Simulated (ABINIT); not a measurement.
# Band structure of HfO₂

HfO₂ in the tetragonal space group P4₂/mnm, with a = 4.814 Å and c = 3.205 Å. These bands were calculated in ABINIT with the LDA functional (a plane-wave cutoff of 980 eV). Dots are the computed points. Zero is the top of the valence band.

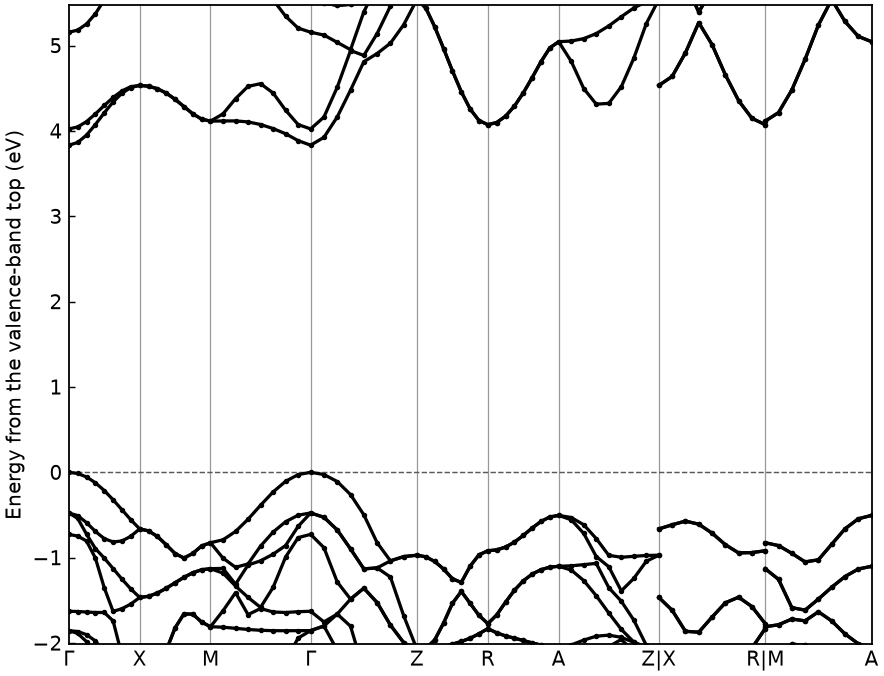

**Where on the path is the highest filled state?** At Γ.

**Where does the lowest empty state lie?** At Γ.

**Is the gap on this path direct, and how large is it?** Direct, 3.83 eV.

LDA as a rule gives too small a gap, so the measured one is probably larger. Spin–orbit coupling is left out; with Hf in the crystal it would split and shift some of these bands, gaps included. This is not the usual form of HfO₂, which has the space group P2₁/c.

Wall times in the study that this comes from, which may hold more runs than are used here (ABINIT, LDA, HfO2, 6 atoms, cutoff 36 Ha), all on 4 MPI ranks of Arm Neoverse V1, shared host:

| run | k-mesh | wall time |
| --- | --- | --- |
| SCF | 4×4×6 | 49 s |
| bands | – | 70 s |

Each time is that of one step. Some steps read the files of earlier runs, which need not all be listed here.
